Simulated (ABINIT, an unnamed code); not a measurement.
# A GW run on SnS2 (Berndtite-2T) in ABINIT, with inputs changed

Aim: change inputs of a GW run on SnS2 (Berndtite-2T) and see what moves.

Main program and level: ABINIT 10.8.3; PBE and many-body steps on it, plane waves.

The database entry behind the starting cell differs from later determinations by our own check (c about 0.5 % short), so it need not match the best structure at ambient conditions.

## (1) Set-up

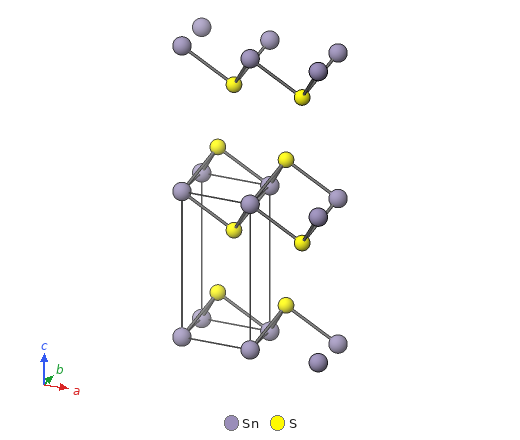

The starting structure, seen slightly off an axis (tin purple, sulfur yellow). 2×1×2 cells are drawn. Bonds to atoms that aren't drawn are left out. Some periodic images of atoms are drawn too.

The cell and positions come from the Crystallography Open Database and are kept as given unless a step says otherwise.

## (2) Screening, 3×3×4 mesh, 193 bands, screening to 176.9 eV

This step: ABINIT 10.8.3; RPA screening on PBE, plane waves, norm-conserving pseudopotentials.

The RPA dielectric matrix is built and inverted for each q.

Contents of run.abi:

```
acell 3*1.0 Angstrom
rprim 
  3.639000000016 -0.000000000004 0.000000000000
  -1.819500000005 3.151466444388 0.000000000000
  0.000000000000 0.000000000000 5.868000000000
ntypat 2
znucl 50 16
natom 3
typat 1 2 2
xred 
  0.000000000000 0.000000000000 0.000000000000
  0.333333333333 0.666666666667 0.250000000000
  0.666666666667 0.333333333333 0.750000000000
pp_dirpath "pseudos"
pseudos "Sn.upf, S.upf"
ecut 38
ngkpt 3 3 4
nshiftk 1
shiftk 0 0 0
kptopt 1
chksymbreak 0
istwfk *1
occopt 1
irdwfk 1
optdriver 3
nband 193
ecuteps 6.5
inclvkb 2
awtr 1
symchi 1
indata_prefix "in"
outdata_prefix "out"
tmpdata_prefix "tmp"
```

On the command line:

```sh
> OMP_NUM_THREADS=1 mpirun -n 8 abinit run.abi > log
```

The program printed:

```text
.Version 10.8.3 of ABINIT. v10.8.2 released Aug 2026.

 Symmetries : space group P-3 m 1 (#164); Bravais hP (primitive hexag.)
[... echo of the input left out ...]
== DATASET  1 ==================================================================
-   mpi_nproc: 8, omp_nthreads: 1 (-1 if OMP is not activated)

--- !DatasetInfo
iteration_state: {dtset: 1, }
dimensions: {natom: 3, nkpt: 10, mband: 193, nsppol: 1, nspinor: 1, nspden: 1, mpw: 5155, }
cutoff_energies: {ecut:  38.0, pawecutdg:  -1.0, }
electrons: {nelect:   3.40000000E+01, charge:   0.00000000E+00, occopt:   1.00000000E+00, tsmear:   1.00000000E-02, }

 SCREENING: Calculation of the susceptibility and dielectric matrices

 Based on a program developped by R.W. Godby, V. Olevano, G. Onida, and L. Reining.
 Incorporated in ABINIT by V. Olevano, G.-M. Rignanese, and M. Torrent.
.Using double precision arithmetic ; gwpc =  8

[... cell and pseudopotentials left out ...]
--------------------------------------------------------------------------------

 ==== K-mesh for the wavefunctions ====
 Number of points in the irreducible wedge :    10
[... list of points left out ...]
 Together with 12 symmetry operations and time-reversal symmetry
 yields    36 points in the full Brillouin Zone.

 ==== Q-mesh for the screening function ====
 Number of points in the irreducible wedge :    10
[... list of points left out ...]
 Together with 12 symmetry operations and time-reversal symmetry
 yields    36 points in the full Brillouin Zone.

 setmesh: FFT mesh size selected  =    24x   24x   45
          total number of points  =        25920

 vcoul_init : cutoff-mode = AUXILIARY_FUNCTION
 q-points for optical limit:   1
     1)      0.000010    0.000020    0.000030

- screening: taking advantage of time-reversal symmetry
- Maximum band index for partially occupied states nbvw = 17
- Remaining bands to be divided among processors   nbcw = 176
- Number of bands treated by each node ~22

 Number of electrons calculated from density =   34.0000; Expected =   34.0000
 average of density, n =  0.074868
 r_s =    1.4719
 omega_plasma =   26.3939 [eV]

 calculating chi0 at frequencies [eV] :
  1    0.000000E+00    0.000000E+00
  2    0.000000E+00    2.639395E+01

--------------------------------------------------------------------------------
  q-point number  1        q = ( 0.000000, 0.000000, 0.000000) [r.l.u.]
--------------------------------------------------------------------------------
[... chi0 elements left out ...]
 For q-point:  0.000010 0.000020 0.000030
  dielectric constant =  10.8508
  dielectric constant without local fields =  12.6274

  Average fulfillment of the sum rule on Im[epsilon] for q-point    1 :     74.98  [%]
[... wings left out ...]
  q-point number  2        q = ( 0.333333, 0.000000, 0.000000) [r.l.u.]
--------------------------------------------------------------------------------
[... chi0 elements left out ...]
  Average fulfillment of the sum rule on Im[epsilon] for q-point    2 :     78.67  [%]

 [... 8 further q-points ...]
```

Elapsed: 3 min, on 8 MPI ranks of Arm Neoverse N1, shared host; peak memory 2.2 GiB.

Numbers from this step:

```
ε∞ with local fields, on this mesh, along the program's q direction : 10.85
the same without local fields                                       : 12.63
plasma frequency                                                    : 26.39 eV
plane waves in the screening matrix                                 : 373
```

Local fields lower ε∞ by 14 %. On a Γ-centred mesh this coarse the value itself is usually too large, while a short band sum pulls it down.

## (3) Base

The self-energy is evaluated for the states that the input lists, and the levels follow from it, in one-shot runs by the linearised quasiparticle equation.

This step: G0W0 on PBE, plane waves, norm-conserving pseudopotentials.

Edit run.abi of step 2 so:

```diff
@@ -24,8 +24,17 @@
 irdwfk 1
-optdriver 3
+optdriver 4
 nband 193
+gwcalctyp 0
+ecutsigx 38
+symsigma 1
+nkptgw 2
+kptgw 
+  0.0000000000 0.0000000000 0.0000000000
+  -0.3333333333 0.0000000000 0.2500000000
+bdgw 
+  15 19
+  16 19
 ecuteps 6.5
-inclvkb 2
-awtr 1
-symchi 1
+irdscr 1
+ppmodel 1
 indata_prefix "in"
```

The program printed:

```text
.Version 10.8.3 of ABINIT. v10.8.2 released Aug 2026.

 Symmetries : space group P-3 m 1 (#164); Bravais hP (primitive hexag.)
[... echo of the input left out ...]
== DATASET  1 ==================================================================
-   mpi_nproc: 8, omp_nthreads: 1 (-1 if OMP is not activated)

--- !DatasetInfo
iteration_state: {dtset: 1, }
dimensions: {natom: 3, nkpt: 10, mband: 193, nsppol: 1, nspinor: 1, nspden: 1, mpw: 5155, }
cutoff_energies: {ecut:  38.0, pawecutdg:  -1.0, }
electrons: {nelect:   3.40000000E+01, charge:   0.00000000E+00, occopt:   1.00000000E+00, tsmear:   1.00000000E-02, }

 SIGMA: Calculation of the GW corrections

 Based on a program developped by R.W. Godby, V. Olevano, G. Onida, and L. Reining.
 Incorporated in ABINIT by V. Olevano, G.-M. Rignanese, and M. Torrent.
.Using double precision arithmetic ; gwpc =  8

[... cell and pseudopotentials left out ...]
--------------------------------------------------------------------------------

 ==== K-mesh for the wavefunctions ====
 Number of points in the irreducible wedge :    10
[... list of points left out ...]
 Together with 12 symmetry operations and time-reversal symmetry
 yields    36 points in the full Brillouin Zone.

 ==== Q-mesh for screening function ====
 Number of points in the irreducible wedge :    10
[... list of points left out ...]
 Together with 12 symmetry operations and time-reversal symmetry
 yields    36 points in the full Brillouin Zone.

 vcoul_init : cutoff-mode = AUXILIARY_FUNCTION
 q-points for optical limit:   1
     1)      0.000010    0.000020    0.000030
 setmesh: FFT mesh size selected  =    36x   36x   64
          total number of points  =        82944

 Number of electrons calculated from density =   34.0000; Expected =   34.0000
 average of density, n =  0.074868
 r_s =    1.4719
 omega_plasma =   26.3939 [eV]

 === KS Band Gaps ===
  >>>> For spin  1
   Minimum direct gap =   1.9668 [eV], located at k-point      :   0.0000  0.0000  0.0000
   Fundamental gap    =   1.7326 [eV], Top of valence bands at :   0.0000  0.0000  0.0000
                                       Bottom of conduction at :  -0.3333  0.0000  0.2500
 SIGMA fundamental parameters:
 PLASMON POLE MODEL  1
 number of plane-waves for SigmaX                 5155
 number of plane-waves for SigmaC and W            373
 number of plane-waves for wavefunctions          5155
 number of bands                                   193
 number of independent spin polarizations            1
 number of spinorial components                      1
 number of k-points in IBZ                          10
 number of q-points in IBZ                          10
 number of symmetry operations                      12
 number of k-points in BZ                           36
 number of q-points in BZ                           36
 number of frequencies for dSigma/dE                 9
 frequency step for dSigma/dE [eV]                0.25
 number of omega for Sigma on real axis              0
 max omega for Sigma on real axis  [eV]           0.00
 zcut for avoiding poles [eV]                     0.10

 EPSILON^-1 parameters (SCR file):
 dimension of the eps^-1 matrix on file            373
 dimension of the eps^-1 matrix used               373
 number of plane-waves for wavefunctions          5155
 number of bands                                   193
 number of q-points in IBZ                          10
 number of frequencies                               2
 number of real frequencies                          1
 number of imag frequencies                          1

 matrix elements of self-energy operator (all in [eV])

 Perturbative Calculation

--- !SelfEnergy_ee
iteration_state: {dtset: 1, }
kpoint     : [   0.000,    0.000,    0.000, ]
spin       : 1
KS_gap     :    1.967
QP_gap     :    2.990
Delta_QP_KS:    1.023
data: !SigmaeeData |
     Band     E0 <VxcDFT>   SigX SigC(E0)      Z dSigC/dE  Sig(E)    E-E0       E
       15   4.476 -13.684 -16.146   1.769   0.775  -0.290 -14.222  -0.538   3.938
       16   4.476 -13.684 -16.146   1.769   0.775  -0.290 -14.222  -0.538   3.938
       17   4.862 -13.525 -15.648   1.427   0.780  -0.282 -14.068  -0.543   4.319
       18   6.828 -13.105  -9.127  -3.382   0.804  -0.243 -12.625   0.480   7.308
       19   8.516 -10.945  -6.271  -4.123   0.814  -0.228 -10.497   0.448   8.964

--- !SelfEnergy_ee
iteration_state: {dtset: 1, }
kpoint     : [  -0.333,    0.000,    0.250, ]
spin       : 1
KS_gap     :    2.150
QP_gap     :    3.179
Delta_QP_KS:    1.029
data: !SigmaeeData |
     Band     E0 <VxcDFT>   SigX SigC(E0)      Z dSigC/dE  Sig(E)    E-E0       E
       16   4.028 -13.011 -15.554   1.775   0.779  -0.283 -13.609  -0.599   3.429
       17   4.444 -13.515 -15.948   1.719   0.776  -0.288 -14.069  -0.555   3.889
       18   6.594 -12.705  -8.907  -3.207   0.803  -0.245 -12.230   0.475   7.069
       19   9.768 -11.195  -6.414  -4.215   0.807  -0.239 -10.738   0.457  10.225

== END DATASET(S) ==============================================================
================================================================================

 -outvars: echo values of variables after computation  --------
           etotal      0.0000000000E+00
            nband         193
             nkpt          10
          spgroup         164
 [... the other variables as echoed above ...]

 Calculation completed.
```

Elapsed: 48 s, on 8 MPI ranks; peak memory 2.2 GiB; 6.4 min of CPU time.

Numbers from this step:

```yaml
g0w0_gap_on_the_points_computed: 2.75 eV
starting_gap_on_the_mesh: 1.733 eV
k_of_the_valence_top: 0, 0, 0
k_of_the_conduction_bottom: -0.3333, 0, 0.25
z_at_the_valence_top: 0.78
z_at_the_conduction_bottom: 0.803
least_direct_g0w0_gap_on_the_computed_points: 2.989 eV
```

The gap on the mesh goes from 1.73 eV to 2.75 eV, a correction of +1.02 eV.

(Continued in part 2 of 2.)

[Paths, hosts, dates, memory and timing lines, banners, echoed tables and standing remarks are left out of the program output.]

[Logs are printed without paths, hosts, clocks, repeated set-up lines and the standing remarks that a program may print on its own settings, such as how far it seeks lower states.]

[Runs of the session that timed out or met a known fault of the program may be left out.]

[Hosts, paths, dates, database ids (printed as entryN), source tags and the programs' standing remarks are cut or masked in the printed files.]

[G0W0 gaps are taken among the corrected bands and points alone; a level outside them can change the order at an edge.]

[Where the unnamed code stands beside ABINIT at settings called matched, ABINIT's density can come from a denser mesh and the files from another edition; pairs whose starting gaps differed by over 0.03 eV were left out, so agreement reads better than it is.]
